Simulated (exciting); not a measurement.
**Core excitons at the S K edge of BaS**

Wanted: the near-edge spectrum and the bound core excitons at the S K edge of BaS.

Calculated with exciting sodium; X-ray absorption, core-level Bethe-Salpeter equation, exchange and statically screened direct term, Tamm-Dancoff, all-electron LAPW+lo PBE.

**1. Starting point**

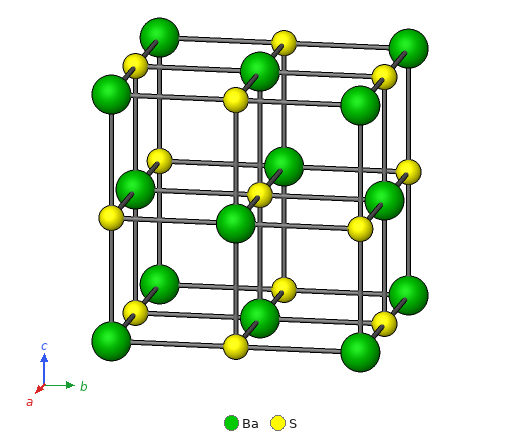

Start, viewed slightly off an axis; barium green, sulfur yellow. This picture shows the conventional cell, with its axes. Some periodic images of atoms are drawn too.

Structure file:

```
Ba S
1.0
     0.00000    3.19375    3.19375
     3.19375    0.00000    3.19375
     3.19375    3.19375    0.00000
Ba S
1 1
Direct
  0.00000 0.00000 0.00000
  0.50000 0.50000 0.50000
```

Differences between curves are given as r.m.s. difference over r.m.s. height.

**2. Ground state**

The species files are the program's own, with muffin-tin radii set in the input.

The input, input.xml:

```
<input>
  <title>BaS</title>
  <structure speciespath="." autormt="false" epslat="1.0e-5">
    <crystal>
      <basevect>0.0000000000 6.0353128094 6.0353128094</basevect>
      <basevect>6.0353128094 0.0000000000 6.0353128094</basevect>
      <basevect>6.0353128094 6.0353128094 0.0000000000</basevect>
    </crystal>
    <species speciesfile="Ba.xml" rmt="2.464">
      <atom coord="0.0000000000 0.0000000000 0.0000000000"/>
    </species>
    <species speciesfile="S.xml" rmt="2.300">
      <atom coord="0.5000000000 0.5000000000 0.5000000000"/>
    </species>
  </structure>
  <groundstate do="fromscratch" xctype="GGA_PBE" ngridk="4 4 4" rgkmax="7" gmaxvr="14" nempty="8" swidth="0.001" maxscl="100" epsengy="1e-5"/>
</input>
```

Command:

```console
$ OMP_NUM_THREADS=1 mpirun -n 2 exciting
```

Numbers of over 12 decimals in the logs are rounded to 6 here.

Output:

```text
EXCITING SODIUM started
********************************************************************************
* Ground-state run starting from atomic densities                              *
********************************************************************************
+ Starting initialization                                                      +
[... lattice and species ...]
 Spin treatment                             :    spin-unpolarised
 Number of Bravais lattice symmetries       :      48
[...]
+ Self-consistent loop stopped                                                 +
 STATE.OUT is written
********************************************************************************
* Groundstate module stopped                                                   *
********************************************************************************
 Total time spent (seconds)                 :        21.78
- CAUTION! Warnings have been written in file WARNING.OUT !                    -
| EXCITING SODIUM stopped                                                      =
[key lines of the parts left out:]
Total energy                               :     -8538.73808258
Fermi energy                               :         0.18739576
```

The job ended after 22 s (2 MPI ranks of Arm Neoverse V1, shared host).

The warnings file holds hints only, no warning.

The mesh shows a gap of 2.20 eV. Core levels (Dirac, from the valence top):

```csv
atom,level,energy (eV)
S,1s1/2,-2397.0
S,2s1/2,-203.1
S,2p1/2,-148.7
S,2p3/2,-147.5
```

**3. A richer basis for the empty states**

Each species file gets more local orbitals, built from u and its energy derivative at 0.15 Ha and u at 0.9 Ha.

input.xml is that of step 2.

The input, SPECIES.xml, added lines:

```
<lo l="L">  <!-- L = 0, 1, 2, and 3 from Cs on -->
  <wf matchingOrder="0" trialEnergy="0.1500" searchE="false"/>
  <wf matchingOrder="1" trialEnergy="0.1500" searchE="false"/>
  <wf matchingOrder="0" trialEnergy="0.9000" searchE="false"/>
</lo>
```

Command:

```console
$ OMP_NUM_THREADS=1 mpirun -n 2 exciting
```

Output:

```text
EXCITING SODIUM started
********************************************************************************
* Ground-state run starting from atomic densities                              *
********************************************************************************
+ Starting initialization                                                      +
[... lattice and species ...]
 Spin treatment                             :    spin-unpolarised
 Number of Bravais lattice symmetries       :      48
[...]
+ Self-consistent loop stopped                                                 +
 STATE.OUT is written
********************************************************************************
* Groundstate module stopped                                                   *
********************************************************************************
 Total time spent (seconds)                 :        18.31
- CAUTION! Warnings have been written in file WARNING.OUT !                    -
| EXCITING SODIUM stopped                                                      =
[key lines of the parts left out:]
Total energy                               :     -8538.73855516
Fermi energy                               :         0.18771685
```

Run time: 20 s. Hardware: 2 MPI ranks.

Against the first ground state the total energy moves by -6 meV an atom and the gap by 0.00 eV.

**4. Screening, kernels and BSE for S atom 2**

The absorber has 6 Ba at 3.19 Å (octahedral, site symmetry m-3m).

input.xml, as its differences from that of step 3:

```diff
@@ -15,3 +15,20 @@
   </structure>
-  <groundstate do="fromscratch" xctype="GGA_PBE" ngridk="4 4 4" rgkmax="7" gmaxvr="14" nempty="8" swidth="0.001" maxscl="100" epsengy="1e-5"/>
+  <groundstate do="skip" xctype="GGA_PBE" ngridk="4 4 4" rgkmax="7" gmaxvr="14" nempty="8" swidth="0.001" maxscl="100" epsengy="1e-5"/>
+  <xs xstype="BSE" ngridk="4 4 4" ngridq="4 4 4" vkloff="0.097 0.273 0.493" rgkmax="7" nempty="40" gqmax="3" lmaxapwwf="5" lmaxemat="2" broad="0.01654" tevout="true">
+    <energywindow intv="87.725 89.342" points="439"/>
+    <screening screentype="full" nempty="61"/>
+    <BSE xas="true" xasspecies="2" xasatom="1" xasedge="K" bsetype="singlet" nstlxas="1 36"/>
+    <qpointset>
+      <qpoint>0 0 0</qpoint>
+    </qpointset>
+    <plan>
+      <doonly task="xsgeneigvec"/>
+      <doonly task="writepmatxs"/>
+      <doonly task="scrgeneigvec"/>
+      <doonly task="scrwritepmat"/>
+      <doonly task="screen"/>
+      <doonly task="scrcoulint"/>
+      <doonly task="exccoulint"/>
+    </plan>
+  </xs>
 </input>
```

The input, input.xml for the last start (plan only):

```
  <plan>
    <doonly task="bse"/>
  </plan>
```

Command:

```console
$ OMP_NUM_THREADS=1 mpirun -n 2 exciting
$ OMP_NUM_THREADS=2 exciting
```

Output:

```text
| EXCITING SODIUM started for task xsgeneigvec ( 301)                          =
One-shot GS runs for BSE calculations
One-shot GS runs for k+qmt/2 grids
Info(xsgeneigvec): Generating eigenvectors for Q-point      1
Info(xsgeneigvec): Generation of eigenvectors finished
| EXCITING SODIUM started for task writepmatxs ( 320)                          =
Info(writepmatxs): Momentum matrix elements finished
| EXCITING SODIUM started for task scrgeneigvec ( 401)                         =
One-shot GS runs for BSE calculations
One-shot GS runs for k+qmt/2 grids
[...]
Info(setup_bse_block): Setting up RR part of hamiltonian
Info(setup_bse_block): Singlet spin state
Info(bse): Diagonalizing RR Hamiltonian (TDA)
Info(bse): Invoking Lapack routine ZHEEVR
      4608 eigen solutions found in the interval:
         i1=       1 i2=    4608
Info(bse): Writing excition energies and oscillator strengths to text file.
Info(makespectrum_dist): Making spectrum using formula for coupling with time reversed AR basis.
Info(makespectrum_dist): Using formalism for vanishing momentum transfer.
Info(writederived): Writing quantities derived from the macroscopic dielectric function.
Info(bselauncher): Spectrum finished for iqmt=  1
Info(bselauncher): All done for BSE type singlet
```

It took 26 min on 2 MPI ranks.

Wall time by task: xsgeneigvec 6.3 s, writepmatxs 11 s, scrgeneigvec 4.1 s, scrwritepmat 2.9 s, screen 85 s, scrcoulint 7 min, exccoulint 15 min, bse 81 s.

The S K spectrum of S atom 2 (energy from the Kohn–Sham onset, core level to the lowest empty state found on the meshes used, 2399.13 eV; the ground-state mesh sets it, and the shifted mesh has its lowest transition 0.16 eV above it; Im ε scaled to the maximum of the singlet run; cut below the end of the band set):

```csv
E (eV),Im ε
-4.0,0.02
-3.0,0.03
-2.0,0.05
-1.0,0.11
0.0,0.39
1.0,0.90
2.0,1.00
3.0,0.88
4.0,0.73
5.0,0.87
6.0,0.62
7.0,0.53
8.0,0.38
9.0,0.31
10.0,0.22
11.0,0.35
12.0,0.37
13.0,0.30
14.0,0.33
15.0,0.35
16.0,0.32
17.0,0.29
18.0,0.31
19.0,0.30
20.0,0.38
21.0,0.43
22.0,0.42
23.0,0.32
```

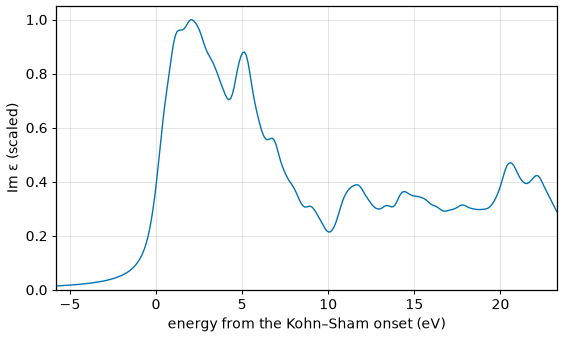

The S K edge of S atom 2.

Maxima (height): 2.0 eV (1.00), 5.1 eV (0.88), 11.6 eV (0.39), 14.5 eV (0.36), 17.8 eV (0.31), 20.6 eV (0.47) and 22.1 eV (0.42).

The Hamiltonian has 4608 rows. The lowest groups of eigenvalues and the brightest ones, on the scale above (the program counts from the shifted mesh's onset, 0.16 eV higher). Core spinors bring spin-forbidden partners, so dark means forbidden by spin or by symmetry, and the shifted mesh splits states that symmetry would keep together:

```csv
energy (eV),states within 10 meV,relative strength
-0.392,2,0.021
-0.249,4,0.070
-0.114,2,0.0014
-0.012,2,0.31
0.075,2,0.17
0.109,2,0.024
0.859,2,0.75
1.766,4,0.78
2.072,4,1.00
2.357,4,0.81
4.745,4,0.99
5.213,2,0.83
20.312,6,0.82
```

**5. Independent particles**

input.xml, as its differences from that of step 4:

```diff
@@ -19,3 +19,3 @@
     <screening screentype="full" nempty="61"/>
-    <BSE xas="true" xasspecies="2" xasatom="1" xasedge="K" bsetype="singlet" nstlxas="1 36"/>
+    <BSE xas="true" xasspecies="2" xasatom="1" xasedge="K" bsetype="IP" nstlxas="1 36"/>
     <qpointset>
@@ -24,9 +24,3 @@
     <plan>
-      <doonly task="xsgeneigvec"/>
-      <doonly task="writepmatxs"/>
-      <doonly task="scrgeneigvec"/>
-      <doonly task="scrwritepmat"/>
-      <doonly task="screen"/>
-      <doonly task="scrcoulint"/>
-      <doonly task="exccoulint"/>
+      <doonly task="bse"/>
     </plan>
```

Command:

```console
$ OMP_NUM_THREADS=2 exciting
```

Output:

```text
| EXCITING SODIUM started for task bse ( 445)                                  =
Info(bselauncher): Init time:    1.239924
Info(bselauncher): Setting up and diagonalizing BSE Hamiltonian.
Info(bselauncher): Using momentum transfer vectors from list :   1 to  1
Info(bselauncher): Distributing qmt-points over   1 processes.
Info(bselauncher): BSE type: IP
Info(bselauncher): Momentum transfer list index: iqmt=  1
Info(bselauncher): Momentum transfer: vqmtl=   0.000   0.000   0.000
Info(bse): Inspecting occupations...
Info(setranges_modxs): Number of non-reduced k-points:       64
[...]
highest unoccupied state:  49
  Opening gap with a scissor of:      0.000/H      0.000/eV
Info(select_transitions): Number of participating transitions:    4608
Info(bse): Selecting transitions...
Info(bse):bsegap (eV):  2399.284164
Info(bse): IP requested, nothing much to do
Info(bse): Writing excition energies and oscillator strengths to text file.
Info(makespectrum_dist): Making spectrum using formula for coupling with time reversed AR basis.
Info(makespectrum_dist): Using formalism for vanishing momentum transfer.
Info(writederived): Writing quantities derived from the macroscopic dielectric function.
Info(bselauncher): Spectrum finished for iqmt=  1
Info(bselauncher): All done for BSE type IP
```

The job ended after 3 s (2 threads).

Maxima (height): 3.7 eV (0.59), 6.5 eV (0.77), 7.9 eV (0.71), 9.6 eV (0.48) and 21.5 eV (0.53); 3 lower ones aren't listed. The spectrum differs from the singlet run by 54 % r.m.s. The highest maximum lies at 6.5 eV (0.77), against 2.0 eV (1.00).

**6. Exchange alone**

input.xml, as its differences from that of step 5:

```diff
@@ -19,3 +19,3 @@
     <screening screentype="full" nempty="61"/>
-    <BSE xas="true" xasspecies="2" xasatom="1" xasedge="K" bsetype="IP" nstlxas="1 36"/>
+    <BSE xas="true" xasspecies="2" xasatom="1" xasedge="K" bsetype="RPA" nstlxas="1 36"/>
     <qpointset>
```

Command:

```console
$ OMP_NUM_THREADS=2 exciting
```

Output:

```text
| EXCITING SODIUM started for task bse ( 445)                                  =
Info(bselauncher): Init time:    1.268805
Info(bselauncher): Setting up and diagonalizing BSE Hamiltonian.
Info(bselauncher): Using momentum transfer vectors from list :   1 to  1
Info(bselauncher): Distributing qmt-points over   1 processes.
Info(bselauncher): BSE type: RPA
Info(bselauncher): Momentum transfer list index: iqmt=  1
Info(bselauncher): Momentum transfer: vqmtl=   0.000   0.000   0.000
Info(bse): Inspecting occupations...
Info(setranges_modxs): Number of non-reduced k-points:       64
[...]
Info(setup_bse_block): Setting up RR part of hamiltonian
Info(setup_bse_block): Using RPA approximation
Info(bse): Diagonalizing RR Hamiltonian (TDA)
Info(bse): Invoking Lapack routine ZHEEVR
      4608 eigen solutions found in the interval:
         i1=       1 i2=    4608
Info(bse): Writing excition energies and oscillator strengths to text file.
Info(makespectrum_dist): Making spectrum using formula for coupling with time reversed AR basis.
Info(makespectrum_dist): Using formalism for vanishing momentum transfer.
Info(writederived): Writing quantities derived from the macroscopic dielectric function.
Info(bselauncher): Spectrum finished for iqmt=  1
Info(bselauncher): All done for BSE type RPA
```

The job ended after 81 s (2 threads).

Maxima (height): 3.7 eV (0.59), 6.5 eV (0.77), 7.9 eV (0.71), 9.6 eV (0.48) and 21.5 eV (0.53); 3 lower ones aren't listed. The spectrum is that of the independent-particle run within 1 %.

**7. Direct term alone**

input.xml, as its differences from that of step 6:

```diff
@@ -19,3 +19,3 @@
     <screening screentype="full" nempty="61"/>
-    <BSE xas="true" xasspecies="2" xasatom="1" xasedge="K" bsetype="RPA" nstlxas="1 36"/>
+    <BSE xas="true" xasspecies="2" xasatom="1" xasedge="K" bsetype="triplet" nstlxas="1 36"/>
     <qpointset>
```

Command:

```console
$ OMP_NUM_THREADS=2 exciting
```

Output:

```text
| EXCITING SODIUM started for task bse ( 445)                                  =
Info(bselauncher): Init time:    1.237423
Info(bselauncher): Setting up and diagonalizing BSE Hamiltonian.
Info(bselauncher): Using momentum transfer vectors from list :   1 to  1
Info(bselauncher): Distributing qmt-points over   1 processes.
Info(bselauncher): BSE type: triplet
Info(bselauncher): Momentum transfer list index: iqmt=  1
Info(bselauncher): Momentum transfer: vqmtl=   0.000   0.000   0.000
Info(bse): Inspecting occupations...
[...]
Info(setup_bse_block): Setting up RR part of hamiltonian
Info(setup_bse_block): Triplet spin state
Info(bse): Diagonalizing RR Hamiltonian (TDA)
Info(bse): Invoking Lapack routine ZHEEVR
      4608 eigen solutions found in the interval:
         i1=       1 i2=    4608
Info(bse): Writing excition energies and oscillator strengths to text file.
Info(makespectrum_dist): Making spectrum using formula for coupling with time reversed AR basis.
Info(makespectrum_dist): Using formalism for vanishing momentum transfer.
Info(writederived): Writing quantities derived from the macroscopic dielectric function.
Info(bselauncher): Spectrum finished for iqmt=  1
Info(bselauncher): All done for BSE type triplet
```

Wall time 81 s (2 threads).

Maxima (height): 2.0 eV (1.00), 5.1 eV (0.88), 11.6 eV (0.39), 20.6 eV (0.47) and 22.1 eV (0.42); 2 lower ones aren't listed. The spectrum is that of the singlet run within 1 %.

**8. Local-field cutoff**

Changed against the first singlet run: cutoff of the kernels (bohr⁻¹) from 3 to 2.

input.xml, as its differences from that of step 7:

```diff
@@ -16,6 +16,6 @@
   <groundstate do="skip" xctype="GGA_PBE" ngridk="4 4 4" rgkmax="7" gmaxvr="14" nempty="8" swidth="0.001" maxscl="100" epsengy="1e-5"/>
-  <xs xstype="BSE" ngridk="4 4 4" ngridq="4 4 4" vkloff="0.097 0.273 0.493" rgkmax="7" nempty="40" gqmax="3" lmaxapwwf="5" lmaxemat="2" broad="0.01654" tevout="true">
+  <xs xstype="BSE" ngridk="4 4 4" ngridq="4 4 4" vkloff="0.097 0.273 0.493" rgkmax="7" nempty="40" gqmax="2" lmaxapwwf="5" lmaxemat="2" broad="0.01654" tevout="true">
     <energywindow intv="87.725 89.342" points="439"/>
     <screening screentype="full" nempty="61"/>
-    <BSE xas="true" xasspecies="2" xasatom="1" xasedge="K" bsetype="triplet" nstlxas="1 36"/>
+    <BSE xas="true" xasspecies="2" xasatom="1" xasedge="K" bsetype="singlet" nstlxas="1 36"/>
     <qpointset>
@@ -24,3 +24,6 @@
     <plan>
-      <doonly task="bse"/>
+      <doonly task="xsgeneigvec"/>
+      <doonly task="screen"/>
+      <doonly task="scrcoulint"/>
+      <doonly task="exccoulint"/>
     </plan>
```

The input, input.xml for the last start (plan only):

```
  <plan>
    <doonly task="bse"/>
  </plan>
```

Command:

```console
$ OMP_NUM_THREADS=1 mpirun -n 2 exciting
$ OMP_NUM_THREADS=2 exciting
```

Output:

```text
| EXCITING SODIUM started for task xsgeneigvec ( 301)                          =
One-shot GS runs for BSE calculations
One-shot GS runs for k+qmt/2 grids
Info(xsgeneigvec): Generating eigenvectors for Q-point      1
Info(xsgeneigvec): Generation of eigenvectors finished
| EXCITING SODIUM started for task screen ( 430)                               =
Info(screenlauncher): Calculating screening for unshifted q-grid.
Info(screenlauncher): Number of q points:       8
Info(screenlauncher): lowest (partially)  unoccupied state:     14
[...]
Info(setup_bse_block): Setting up RR part of hamiltonian
Info(setup_bse_block): Singlet spin state
Info(bse): Diagonalizing RR Hamiltonian (TDA)
Info(bse): Invoking Lapack routine ZHEEVR
      4608 eigen solutions found in the interval:
         i1=       1 i2=    4608
Info(bse): Writing excition energies and oscillator strengths to text file.
Info(makespectrum_dist): Making spectrum using formula for coupling with time reversed AR basis.
Info(makespectrum_dist): Using formalism for vanishing momentum transfer.
Info(writederived): Writing quantities derived from the macroscopic dielectric function.
Info(bselauncher): Spectrum finished for iqmt=  1
Info(bselauncher): All done for BSE type singlet
```

It took 13 min on 2 MPI ranks.

Wall time by task: xsgeneigvec 6.4 s, screen 62 s, scrcoulint 5.9 min, exccoulint 5 min, bse 80 s.

These settings are cheaper. Against the singlet run the r.m.s. difference is 7 %. The highest maximum lies at 2.0 eV (0.92), against 2.0 eV (1.00). The kernels miss the short-range part of the Coulomb interaction, its components above their cutoff.

```csv
E (eV),first run,this run
-4.0,0.02,0.02
-3.0,0.03,0.03
-2.0,0.05,0.05
-1.0,0.11,0.10
0.0,0.39,0.38
1.0,0.90,0.86
2.0,1.00,0.92
3.0,0.88,0.80
4.0,0.73,0.67
5.0,0.87,0.82
6.0,0.62,0.60
7.0,0.53,0.53
8.0,0.38,0.38
9.0,0.31,0.31
10.0,0.22,0.21
11.0,0.35,0.32
12.0,0.37,0.36
13.0,0.30,0.29
14.0,0.33,0.31
15.0,0.35,0.35
16.0,0.32,0.32
17.0,0.29,0.30
18.0,0.31,0.32
19.0,0.30,0.31
20.0,0.38,0.38
21.0,0.43,0.48
22.0,0.42,0.48
23.0,0.32,0.41
```

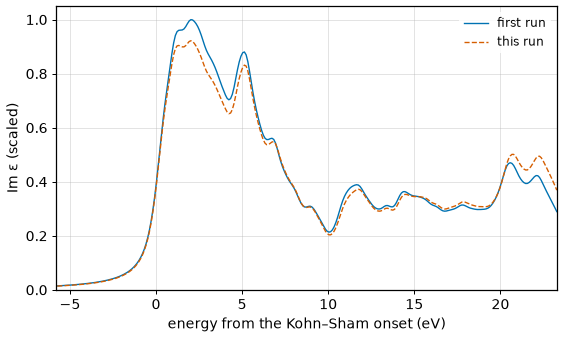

This run beside the first singlet run.

[end of part 1 of 2]

[Banner, clock and machine lines of the logs are left out without a mark of their own.]

[Logs are printed without paths, hosts, clocks, repeated set-up lines and the standing remarks that a program may print on its own settings, such as how far it seeks lower states.]

[Hosts, paths, dates, database ids (printed as entryN), source tags and the programs' standing remarks are cut or masked in the printed files.]
